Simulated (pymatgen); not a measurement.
# Which form of Ti₂Be₁₇?

Ti₂Be₁₇ is shown here in two structures: trigonal R3̄m with a = 7.343 Å and c = 10.735 Å, and hexagonal P6₃/mmc with a = 7.344 Å and c = 7.170 Å; both cells were computed by DFT. Both patterns are computed, not measured: kinematic X-ray intensities for Cu Kα radiation (1.5418 Å) from 5° to 65°, with B factors of 0.7 to 1.0 Å² and neutral spherical atoms. Lines under 2 % of the strongest are left out.

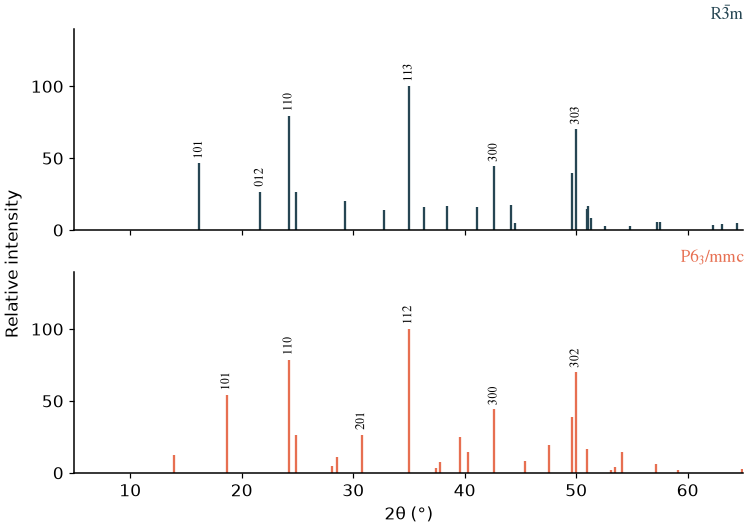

A line at 16.20° (46 %) points to R3̄m: P6₃/mmc has none within 0.6° of it. A line at 18.65° (54 %) points to P6₃/mmc: R3̄m has none within 0.6° of it. Both take about 8.8 Å³ an atom, so the density would hardly tell them apart. The simulation doesn't tell which of the two is stable.

What the underlying runs cost (pymatgen, X-ray powder pattern, Ti2Be17): 2 runs, 1.4 to 1.5 s each, on 1 thread of Arm Neoverse V1, shared host.
